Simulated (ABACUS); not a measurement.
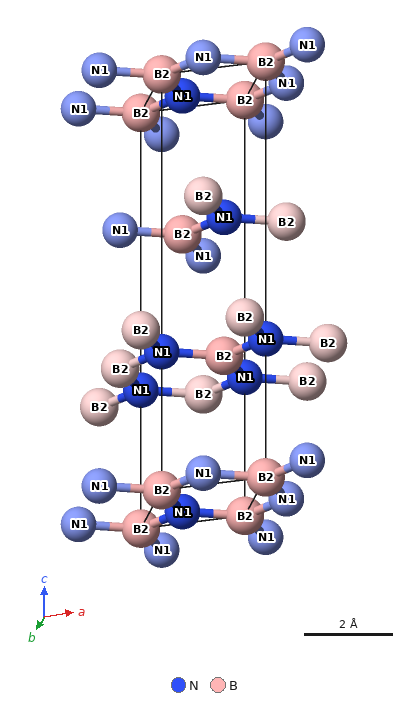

**Figure 1.** The input geometry (ball-and-stick view of the cell 3 times as large as that of the calculation, set on its symmetry axes, seen at an oblique angle; neighbours outside the cell are drawn fainter; atoms are numbered from 1 in the order of the input). Near neighbours in the crystal (not all of them lie inside the picture): N has 3 B at 1.44 Å; B has 3 N at 1.44 Å.

Band-structure run, with input and output: BN (part 1 of 2)

- system: BN (2 atoms in the cell)
- method: Kohn-Sham DFT of a periodic cell, LDA-PW92, PseudoDojo NC SR 0.4.1 LDA stringent, no spin polarisation (ABACUS 3.10.1)

The structure derives from a Materials Project entry.

**The program's output**
```
ABACUS v3.10.1

               Atomic-orbital Based Ab-initio Computation at UStc

 ------------------------------------------------------------------------------------

 READING GENERAL INFORMATION
                           global_out_dir = OUT.BN/
                           global_in_card = INPUT
                               pseudo_dir = ./
                              orbital_dir =
                                    DSIZE = 4
                                    GSIZE = 1

 READING UNITCELL INFORMATION
                                    ntype = 2
                  lattice constant (Bohr) = 1.88973
              lattice constant (Angstrom) = 1

 READING ATOM TYPE 1
                               atom label = N
                      L=0, number of zeta = 1
                      L=1, number of zeta = 1
                      L=2, number of zeta = 1
             number of atom for this type = 1

 READING ATOM TYPE 2
                               atom label = B
                      L=0, number of zeta = 1
                      L=1, number of zeta = 1
                      L=2, number of zeta = 1
             number of atom for this type = 1

                        TOTAL ATOM NUMBER = 2
DIRECT COORDINATES
    atom                   x                   y                   z     mag                  vx                  vy                  vz
taud_N1            0.6672382000        0.6672382000        0.6672382000  0.0000        0.0000000000        0.0000000000        0.0000000000
taud_B1            0.0003288000        0.0003288000        0.0003288000  0.0000        0.0000000000        0.0000000000        0.0000000000

                          Volume (Bohr^3) = 123.422
                             Volume (A^3) = 18.2893

 Lattice vectors: (Cartesian coordinate: in unit of a_0)
             +1.25112           +0.722335            +3.37293
             -1.25112           +0.722335            +3.37293
                   +0            -1.44467            +3.37293
 Reciprocal vectors: (Cartesian coordinate: in unit of 2 pi/a_0)
            +0.399641           +0.230733          +0.0988259
            -0.399641           +0.230733          +0.0988259
                   +0           -0.461466          +0.0988259
 The esolver type has been set to : ksdft_pw

                PAO radial cut off (Bohr) = 10

 Read in pseudopotential file is N.upf
                     pseudopotential type = NC
          exchange-correlation functional = SLAPWNOGXNOGC
                 nonlocal core correction = 1
                        valence electrons = 5
                                     lmax = 1
                           number of zeta = 2
                     number of projectors = 4
                           L of projector = 0
                           L of projector = 0
                           L of projector = 1
                           L of projector = 1
 XC functional updated to : LDA_X+LDA_C_PW
          exchange-correlation functional = LDA_X+LDA_C_PW
                PAO radial cut off (Bohr) = 10

 Read in pseudopotential file is B.upf
                     pseudopotential type = NC
          exchange-correlation functional = SLAPWNOGXNOGC
                 nonlocal core correction = 1
                        valence electrons = 3
                                     lmax = 1
                           number of zeta = 2
                     number of projectors = 4
                           L of projector = 0
                           L of projector = 0
                           L of projector = 1
                           L of projector = 1
 XC functional updated to : LDA_X+LDA_C_PW
          exchange-correlation functional = LDA_X+LDA_C_PW
     initial pseudo atomic orbital number = 8

 SETUP THE ELECTRONS NUMBER
             electron number of element N = 5
       total electron number of element N = 5
             electron number of element B = 3
       total electron number of element B = 3
            AUTOSET number of electrons:  = 8
                           occupied bands = 4
                                   NBANDS = 14
                                   NLOCAL = 18

 SETUP THE PLANE WAVE BASIS
 energy cutoff for charge/potential (unit:Ry) = 336
            fft grid for charge/potential = [ 45, 45, 45 ]
                        fft grid division = [ 1, 1, 1 ]
        big fft grid for charge/potential = [ 45, 45, 45 ]
                                     nbxx = 24300
                                     nrxx = 24300

 SETUP PLANE WAVES FOR CHARGE/POTENTIAL
                    number of plane waves = 12787
                         number of sticks = 821

 PARALLEL PW FOR CHARGE/POTENTIAL
     PROC   COLUMNS(POT)             PW
        1            206           3197
        2            205           3196
        3            205           3197
        4            205           3197
 --------------- sum -------------------
        4            821          12787
                            number of |g| = 953
                                  max |g| = 30.379
                                  min |g| = 0.0878991

----------- Double Check Mixing Parameters Begin ------------
mixing_type: broyden
mixing_beta: 0.7
mixing_gg0: 1
mixing_gg0_min: 0.1
mixing_ndim: 8
----------- Double Check Mixing Parameters End ------------

 LATTICE VECTORS: (CARTESIAN COORDINATE: IN UNIT OF A0)
             +1.25112           +0.722335            +3.37293
             -1.25112           +0.722335            +3.37293
                   +0            -1.44467            +3.37293
                       right hand lattice = 1
                                   NORM_A = 3.6693
                                   NORM_B = 3.6693
                                   NORM_C = 3.6693
                           ALPHA (DEGREE) = 39.872
                           BETA  (DEGREE) = 39.872
                           GAMMA (DEGREE) = 39.872

 The lattice vectors have been changed (STRU_SIMPLE.cif)

(for optimal symmetric configuration:)
                             BRAVAIS TYPE = 7
                     BRAVAIS LATTICE NAME = 07. Rhombohedral (Trigonal) cell
                                    ibrav = 7
                                    IBRAV = 7
                                  BRAVAIS = TRIGONAL (RHOMBOEDRIC) CELL
                       LATTICE CONSTANT A = 3.6693
                               COS(ALPHA) = 0.767479
Original cell was already a primitive cell.
                        ROTATION MATRICES = 12
              PURE POINT GROUP OPERATIONS = 6
                   SPACE GROUP OPERATIONS = 6
                                       C2 = 0
                                       C3 = 2
                                       C4 = 0
                                       C6 = 0
                                       S1 = 3
                                       S3 = 0
                                       S4 = 0
                                       S6 = 0
                              POINT GROUP = C_3v
                                       C2 = 0
                                       C3 = 2
                                       C4 = 0
                                       C6 = 0
                                       S1 = 3
                                       S3 = 0
                                       S4 = 0
                                       S6 = 0
               POINT GROUP IN SPACE GROUP = C_3v

 SETUP K-POINTS
                                    nspin = 1
                   Input type of k points = Monkhorst-Pack(Gamma)
                                   nkstot = 1000
                       right hand lattice = 1
(for reciprocal lattice: )
                             BRAVAIS TYPE = 7
                     BRAVAIS LATTICE NAME = 07. Rhombohedral (Trigonal) cell
                                    ibrav = 7
                       right hand lattice = 1
(for k-lattice: )
                             BRAVAIS TYPE = 7
                     BRAVAIS LATTICE NAME = 07. Rhombohedral (Trigonal) cell
                                    ibrav = 7
                       right hand lattice = 1
                        ROTATION MATRICES = 12
                               nkstot_ibz = 116
K-POINTS REDUCTION ACCORDING TO SYMMETRY
     IBZ    DIRECT_X    DIRECT_Y    DIRECT_Z  WEIGHT  ibz2bz
       1  0.00000000  0.00000000  0.00000000  0.0010       0
       2  0.10000000  0.00000000  0.00000000  0.0060       1
       3  0.20000000  0.00000000  0.00000000  0.0060       2
       4  0.30000000  0.00000000  0.00000000  0.0060       3
       5  0.40000000  0.00000000  0.00000000  0.0060       4
       6  0.50000000  0.00000000  0.00000000  0.0030       5
       7  0.10000000  0.10000000  0.00000000  0.0060      11
       8  0.20000000  0.10000000  0.00000000  0.0120      12
       9  0.30000000  0.10000000  0.00000000  0.0120      13
      10  0.40000000  0.10000000  0.00000000  0.0120      14
      11  0.50000000  0.10000000  0.00000000  0.0120      15
      12 -0.10000000  0.40000000  0.00000000  0.0120      16
      13 -0.10000000  0.30000000  0.00000000  0.0120      17
      14 -0.10000000  0.20000000  0.00000000  0.0120      18
      15 -0.10000000  0.10000000  0.00000000  0.0060      19
      16  0.20000000  0.20000000  0.00000000  0.0060      22
      17  0.30000000  0.20000000  0.00000000  0.0120      23
      18  0.40000000  0.20000000  0.00000000  0.0120      24
      19  0.50000000  0.20000000  0.00000000  0.0120      25
      20 -0.20000000  0.40000000  0.00000000  0.0120      26
      21 -0.20000000  0.30000000  0.00000000  0.0120      27
      22 -0.20000000  0.20000000  0.00000000  0.0060      28
      23  0.30000000  0.30000000  0.00000000  0.0060      33
      24  0.40000000  0.30000000  0.00000000  0.0120      34
      25  0.50000000  0.30000000  0.00000000  0.0120      35
      26 -0.30000000  0.40000000  0.00000000  0.0120      36
      27 -0.30000000  0.30000000  0.00000000  0.0060      37
      28  0.40000000  0.40000000  0.00000000  0.0060      44
      29  0.50000000  0.40000000  0.00000000  0.0120      45
      30 -0.40000000  0.40000000  0.00000000  0.0060      46
[... 86 further k points ...]

                               nkstot now = 116
[... K-POINTS DIRECT COORDINATES: 116 rows ...]

           k-point number in this process = 116
       minimum distributed K point number = 116
[... stars of the k points ...]

[... K-POINTS CARTESIAN COORDINATES: 116 rows ...]

[... K-POINTS DIRECT COORDINATES: 116 rows ...]

 SETUP PLANE WAVES FOR WAVE FUNCTIONS
     energy cutoff for wavefunc (unit:Ry) = 84
              fft grid for wave functions = [ 45, 45, 45 ]
                    number of plane waves = 2391
                         number of sticks = 267

 PARALLEL PW FOR WAVE FUNCTIONS
     PROC   COLUMNS(POT)             PW
        1             66            598
        2             67            597
        3             67            598
        4             67            598
 --------------- sum -------------------
        4            267           2391

 SETUP NONLOCAL PSEUDOPOTENTIALS IN PLANE WAVE BASIS
 N non-local projectors:
 projector 1 L=0
 projector 2 L=0
 projector 3 L=1
 projector 4 L=1
 B non-local projectors:
 projector 1 L=0
 projector 2 L=0
 projector 3 L=1
 projector 4 L=1
      TOTAL NUMBER OF NONLOCAL PROJECTORS = 16

 Init Non-Local PseudoPotential table :
 Init Non-Local-Pseudopotential done.

                                     npwx = 407

 Make real space PAO into reciprocal space.
       max mesh points in Pseudopotential = 1001
     dq(describe PAO in reciprocal space) = 0.01
                                    max q = 1104

 number of pseudo atomic orbitals for N is 2
WARNING: norm of atomic wavefunction # 2 of atomic type N is 0.999999, renormalized

 number of pseudo atomic orbitals for B is 2
WARNING: norm of atomic wavefunction # 1 of atomic type B is 0.999999, renormalized
WARNING: norm of atomic wavefunction # 2 of atomic type B is 0.999896, renormalized

 -------------------------------------------
 SELF-CONSISTENT
 -------------------------------------------
                                 init_chg = atomic

 PW ALGORITHM --------------- ION=   1  ELEC=   1--------------------------------

 Density error is 0.386760186142
                          Error Threshold = 0.01
----------------------------------------------------------
     Energy           Rydberg                 eV
----------------------------------------------------------
 E_KohnSham     -26.7324295567       -363.7133633542
 E_Harris       -24.4446705236       -332.5868048540
 E_Fermi        0.3246486369         4.4170713104
----------------------------------------------------------

 PW ALGORITHM --------------- ION=   1  ELEC=   2--------------------------------

 Density error is 0.120869584205
                          Error Threshold = 0.00483450232678
----------------------------------------------------------
     Energy           Rydberg                 eV
----------------------------------------------------------
 E_KohnSham     -26.8166774803       -364.8596151597
 E_Harris       -27.6479966034       -376.1702920910
 E_Fermi        0.4619264168         6.2848313247
----------------------------------------------------------

 PW ALGORITHM --------------- ION=   1  ELEC=   3--------------------------------

 Density error is 0.0032625863203
                          Error Threshold = 0.00151086980256
----------------------------------------------------------
     Energy           Rydberg                 eV
----------------------------------------------------------
 E_KohnSham     -26.8419691304       -365.2037257139
 E_Harris       -26.6182810120       -362.1602927285
 E_Fermi        0.4276692815         5.8187390886
----------------------------------------------------------

 PW ALGORITHM --------------- ION=   1  ELEC=   4--------------------------------

 Density error is 4.14168542938e-05
                          Error Threshold = 4.07823290037e-05
----------------------------------------------------------
     Energy           Rydberg                 eV
```
